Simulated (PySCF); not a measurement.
**BCl2F: single-point calculation**

BCl2F, multiplicity 3, computed with M06-L/6-311+G**, UKS (PySCF 2.14.0).

The geometry is that of the parent species in another charge or spin state. The geometry comes from this level: PBE0-D4/def2-TZVP.

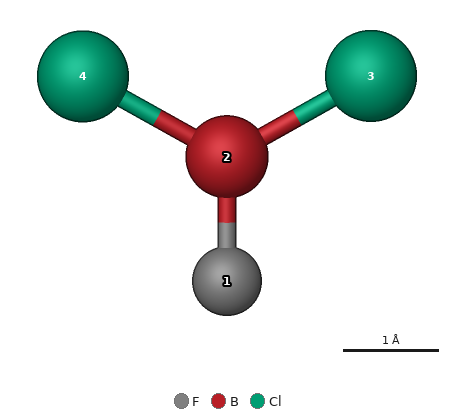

Figure 1. The structure as given in the input (ball-and-stick view, seen at a tilt; atoms are numbered from 1 in the order of the input).

Key numbers

```json
{"quantity": "outcome", "value": "converged"}
{"quantity": "total energy", "value": "−1045.020791 hartree"}
{"quantity": "basis functions", "value": "104"}
{"quantity": "⟨S²⟩", "value": "2.007"}
{"quantity": "dipole moment", "value": "1.61 D"}
{"quantity": "hardware", "value": "1 thread of Arm Neoverse V1, 24 GiB of memory available, shared host"}
{"quantity": "wall time", "value": "74 s"}
{"quantity": "peak memory", "value": "0.6 GiB"}
```

Also noted for this run: the logged alpha LUMO, the gap or both are in doubt.

Input (input.py)
```python
from pyscf import gto, dft

mol = gto.M(
    atom='F 0.114370 -1.165320 -0.781190; B 0.007910 -0.080610 -0.054040; Cl -1.549540 0.373780 0.571420; Cl 1.427260 0.872140 0.263810',
    basis='6-311+g**',
    verbose=4,
    spin=2,
    max_memory=1860,
)

ks = dft.UKS(mol, xc='m06-l')
ks.conv_tol = 1e-10
ks.grids.level = 5
ks.kernel()
if not ks.converged:
    ks = ks.newton().run(ks.mo_coeff, ks.mo_occ)

energy = ks.e_tot
print(f'total energy: {energy:.8f} hartree')
```

Launch command:
```bash
OMP_NUM_THREADS=1 python input.py
```

The program's output
```
PySCF version 2.14.0

[INPUT] num. atoms = 4
[INPUT] num. electrons = 48
[INPUT] charge = 0
[INPUT] spin (= nelec alpha-beta = 2S) = 2
[INPUT] symmetry False subgroup None
[INPUT] Mole.unit = angstrom
[INPUT] Symbol           X                Y                Z      unit          X                Y                Z       unit  Magmom
[INPUT]  1 F      0.114370000000  -1.165320000000  -0.781190000000 AA    0.216127976867  -2.202135647478  -1.476235151249 Bohr   0.0
[INPUT]  2 B      0.007910000000  -0.080610000000  -0.054040000000 AA    0.014947733645  -0.152330822901  -0.102120799771 Bohr   0.0
[INPUT]  3 Cl    -1.549540000000   0.373780000000   0.571420000000 AA   -2.928206219059   0.706341830840   1.079827302099 Bohr   0.0
[INPUT]  4 Cl     1.427260000000   0.872140000000   0.263810000000 AA    2.697130508547   1.648105742278   0.498528648922 Bohr   0.0

nuclear repulsion = 181.669072871547
number of shells = 48
number of NR pGTOs = 174
number of NR cGTOs = 104
basis = 6-311+g**
ecp = {}

******** <class 'pyscf.dft.uks.UKS'> ********
method = UKS
initial guess = minao
damping factor = 0
level_shift factor = 0
DIIS = <class 'pyscf.scf.diis.CDIIS'>
diis_start_cycle = 1
diis_space = 8
diis_damp = 0
SCF conv_tol = 1e-10
SCF conv_tol_grad = None
SCF max_cycles = 50
direct_scf = True
direct_scf_tol = 1e-13
number electrons alpha = 25  beta = 23
XC library pyscf.dft.libxc version 7.0.0
    S. Lehtola, C. Steigemann, M. J.T. Oliveira, and M. A.L. Marques.,  SoftwareX 7, 1–5 (2018)
XC functionals = m06-l
    Y. Zhao and D. G. Truhlar.,  Theor. Chem. Acc. 120, 215 (2008)
radial grids:
    Treutler-Ahlrichs [JCP 102, 346 (1995); DOI:10.1063/1.469408] (M4) radial grids

becke partition: Becke, JCP 88, 2547 (1988); DOI:10.1063/1.454033
pruning grids: <function nwchem_prune>
grids dens level: 5
symmetrized grids: False
atomic radii adjust function: <function treutler_atomic_radii_adjust>
small_rho_cutoff = 0
Set gradient conv threshold to 1e-05
tot grids = 173136
init E= -1045.63201814386
  alpha nocc = 25  HOMO = -0.0772041131720575  LUMO = -0.0127823998356256
  beta  nocc = 23  HOMO = -0.359259770569559  LUMO = -0.346191997504776

WARN: HOMO -0.0772041131720575 >= LUMO -0.346191997504776

cycle= 1 E= -1044.96783718565  delta_E= 0.664  |g|= 0.382  |ddm|= 1.91
  alpha nocc = 25  HOMO = -0.0171812900269673  LUMO = 0.0372629631295229
  beta  nocc = 23  HOMO = -0.224909441994468  LUMO = -0.208881898406847

WARN: HOMO -0.0171812900269673 >= LUMO -0.208881898406847

cycle= 2 E= -1044.33440361019  delta_E= 0.633  |g|= 1.22  |ddm|= 1.33
  alpha nocc = 25  HOMO = -0.0577600038521995  LUMO = 0.0114747424094882
  beta  nocc = 23  HOMO = -0.314056999552533  LUMO = -0.30152371803616

WARN: HOMO -0.0577600038521995 >= LUMO -0.30152371803616

cycle= 3 E= -1045.01263236129  delta_E= -0.678  |g|= 0.131  |ddm|= 1.18
  alpha nocc = 25  HOMO = -0.0761357763968037  LUMO = 0.00676833331667519
  beta  nocc = 23  HOMO = -0.336004477659332  LUMO = -0.318783785139293

WARN: HOMO -0.0761357763968037 >= LUMO -0.318783785139293

cycle= 4 E= -1045.01966823976  delta_E= -0.00704  |g|= 0.0447  |ddm|= 0.257
  alpha nocc = 25  HOMO = -0.064902537389811  LUMO = 0.0107451014073855
  beta  nocc = 23  HOMO = -0.330181827228273  LUMO = -0.313167045547137

WARN: HOMO -0.064902537389811 >= LUMO -0.313167045547137

cycle= 5 E= -1045.0206727229  delta_E= -0.001  |g|= 0.0156  |ddm|= 0.125
  alpha nocc = 25  HOMO = -0.0663568966604255  LUMO = 0.0104051310881207
  beta  nocc = 23  HOMO = -0.328440203534597  LUMO = -0.311568832097313

WARN: HOMO -0.0663568966604255 >= LUMO -0.311568832097313

cycle= 6 E= -1045.02074371356  delta_E= -7.1e-05  |g|= 0.00887  |ddm|= 0.0367
  alpha nocc = 25  HOMO = -0.0661543190038536  LUMO = 0.010892090684044
  beta  nocc = 23  HOMO = -0.329018980762581  LUMO = -0.312085399486875

WARN: HOMO -0.0661543190038536 >= LUMO -0.312085399486875

cycle= 7 E= -1045.02054253158  delta_E= 0.000201  |g|= 0.0176  |ddm|= 0.039
  alpha nocc = 25  HOMO = -0.0661261205376786  LUMO = 0.0109876146498404
  beta  nocc = 23  HOMO = -0.32922907117672  LUMO = -0.312227457145412

WARN: HOMO -0.0661261205376786 >= LUMO -0.312227457145412

cycle= 8 E= -1045.02078918531  delta_E= -0.000247  |g|= 0.00164  |ddm|= 0.0318
  alpha nocc = 25  HOMO = -0.0662352180090089  LUMO = 0.0110030289548961
  beta  nocc = 23  HOMO = -0.329308997133993  LUMO = -0.312274208331713

WARN: HOMO -0.0662352180090089 >= LUMO -0.312274208331713

cycle= 9 E= -1045.02079053069  delta_E= -1.35e-06  |g|= 0.000301  |ddm|= 0.00236
  alpha nocc = 25  HOMO = -0.0662115953917322  LUMO = 0.0110428162073351
  beta  nocc = 23  HOMO = -0.329310258294724  LUMO = -0.312276338575966

WARN: HOMO -0.0662115953917322 >= LUMO -0.312276338575966

cycle= 10 E= -1045.02079057898  delta_E= -4.83e-08  |g|= 6.93e-05  |ddm|= 0.000766
  alpha nocc = 25  HOMO = -0.0662134388889834  LUMO = 0.011044075892252
  beta  nocc = 23  HOMO = -0.329317947526159  LUMO = -0.312287039965983

WARN: HOMO -0.0662134388889834 >= LUMO -0.312287039965983

cycle= 11 E= -1045.02079058168  delta_E= -2.7e-09  |g|= 1.51e-05  |ddm|= 0.000158
  alpha nocc = 25  HOMO = -0.0662136035583603  LUMO = 0.0110451632825267
  beta  nocc = 23  HOMO = -0.329315073561359  LUMO = -0.312285057049319

WARN: HOMO -0.0662136035583603 >= LUMO -0.312285057049319

cycle= 12 E= -1045.0207905818  delta_E= -1.21e-10  |g|= 7.23e-06  |ddm|= 2.76e-05
  alpha nocc = 25  HOMO = -0.0662134240654904  LUMO = 0.0110460651780047
  beta  nocc = 23  HOMO = -0.32931557429899  LUMO = -0.312285358440309

WARN: HOMO -0.0662134240654904 >= LUMO -0.312285358440309

cycle= 13 E= -1045.02079058182  delta_E= -2.32e-11  |g|= 7.58e-07  |ddm|= 9.44e-06
  alpha nocc = 25  HOMO = -0.0662134230639144  LUMO = 0.0110461991710058
  beta  nocc = 23  HOMO = -0.329315720706832  LUMO = -0.312285439393126
```

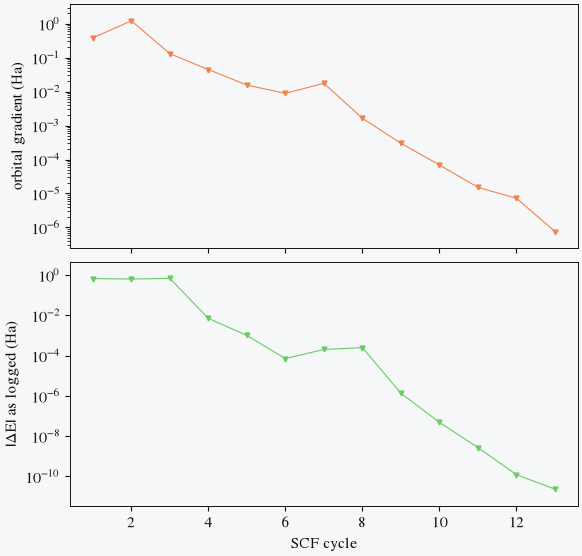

Figure 2. Convergence of the self-consistent field: orbital gradient and size of the energy change against the SCF cycle. The residual comes down, with one marked jump up, by a factor of about 3, at step 2.

```
WARN: HOMO -0.0662134230639144 >= LUMO -0.312285439393126

Extra cycle  E= -1045.02079058182  delta_E=    0  |g|= 1.54e-06  |ddm|= 4.21e-06
converged SCF energy = -1045.02079058182  <S^2> = 2.0066527  2S+1 = 3.0044318
total energy: -1045.02079058 hartree
```
